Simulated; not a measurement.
**Single-point calculation, with input and output: CH5Al2Li**

System: CH5Al2Li.
Method: RKS wB97M-V/def2-TZVPP.

The geometry comes from this level: PBE0-D4/def2-TZVP.

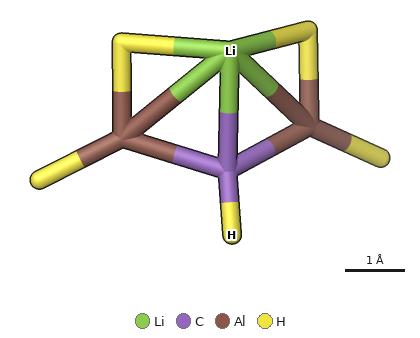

Fig. 1: The structure as given in the input (stick view, seen at a tilt). Sticks mark near contacts.

**Input**
```yaml
crystal:
  periodic: [false, false, false]
  atoms:
    - {symbol: Li, position_ang: [-1.271224, 0.956071, 0.231698]}
    - {symbol: C, position_ang: [0.070153, -0.369459, -0.755590]}
    - {symbol: Al, position_ang: [1.076272, 1.183448, -0.484231]}
    - {symbol: Al, position_ang: [-0.667370, -1.402114, 0.618131]}
    - {symbol: H, position_ang: [0.509981, -0.999236, -1.537032]}
    - {symbol: H, position_ang: [0.152579, 2.189812, 0.441752]}
    - {symbol: H, position_ang: [2.442581, 1.764843, -1.029735]}
    - {symbol: H, position_ang: [-0.731256, -2.941484, 0.976813]}
    - {symbol: H, position_ang: [-1.581714, -0.381883, 1.538195]}
basis:
  gaussian: {orbitals: def2-TZVPP}
hamiltonian: {xc: {name: wB97M-V}}
```

Launched with:
```bash
dft run in.yaml --threads 2 --pin off --events-out ev --progress --plain --max-ram 4352MiB
```

**Output**
```
Functional definition: wB97M-V
  name "wB97M-V"
  cite "Mardirossian & Head-Gordon, J. Chem. Phys. 144, 214110 (2016) doi:10.1063/1.4952647"
  cite "Becke, J. Chem. Phys. 107, 8554 (1997) doi:10.1063/1.475007"
  cite "Vydrov & Van Voorhis, J. Chem. Phys. 133, 244103 (2010) doi:10.1063/1.3521275"
  # Of w^i u^j: cxij and so on, Table III.
  parameter omega = 0.3/bohr
  parameter cx = 0.15
  parameter cx01 = 1.007
  parameter cx10 = 0.259
  parameter css00 = 0.443
  parameter css04 = -1.437
  parameter css10 = -4.535
  parameter css20 = -3.390
  parameter css43 = 4.278
  parameter cos00 = 1.000
  parameter cos10 = 1.358
  parameter cos20 = 2.924
  parameter cos21 = -8.812
  parameter cos60 = -1.390
  parameter cos61 = 9.142
  parameter b = 6.0
  parameter c = 0.01
  gx(w, u) = 1 - cx + cx01*u + cx10*w
  gss(w, u) = css00 + css04*u^4 + css10*w + css20*w^2 + css43*w^4*u^3
  gos(w, u) = cos00 + cos10*w + (cos20 + cos21*u)*w^2 + (cos60 + cos61*u)*w^6
  exchange = spin_sum(e_x_unif_sr(omega)*gx(b97_w, b97_u_x)) + cx*exact_x_sr(omega) + exact_x_lr(omega)
  correlation = spin_sum(e_c_pw_mod_same_spin*gss(b97_w, b97_u_same))
      + integral(e_c_pw_mod_opposite_spin*gos(b97_w_opposite, b97_u_opposite)) + vv10(b, c)
1164 factors; their error is unknown
333 factors; integrals over basis functions are off by at most 1.8e-5 eV
mean field evaluation 1: about -14506.7296 eV, gradient 6.0e1 eV
mean field evaluation 2: about -14502.8157 eV, gradient 6.5e1 eV
mean field evaluation 4: about -14515.6401 eV, gradient 7.9e-1 eV
mean field evaluation 8: about -14515.6544 eV, gradient 2.3e-1 eV
mean field evaluation 16: about -14515.6545 eV, gradient 4.0e-5 eV
mean field -14515.65452276 eV, -533.4404646473 hartree, gradient 4.0e-5 eV, S^2 0.000000; 0 other end points of the search recorded, 0 dependent functions left out
reference -14515.65458989 eV, -533.4404671144 hartree; 20, 20 occupied and 184, 184 virtual orbitals, 1164 factors
Total energy: -14515.65458989 eV, -533.4404671144 hartree
```

**Results in brief**

- outcome: converged
- total energy: −14515.6546 eV
- SCF solution under orbital rotations: stable
- hardware: 2 threads of Arm Neoverse V2, 95 GiB of memory available, shared host
- wall time: 12 s (CPU time 22 s)
- peak memory: 0.48 GiB
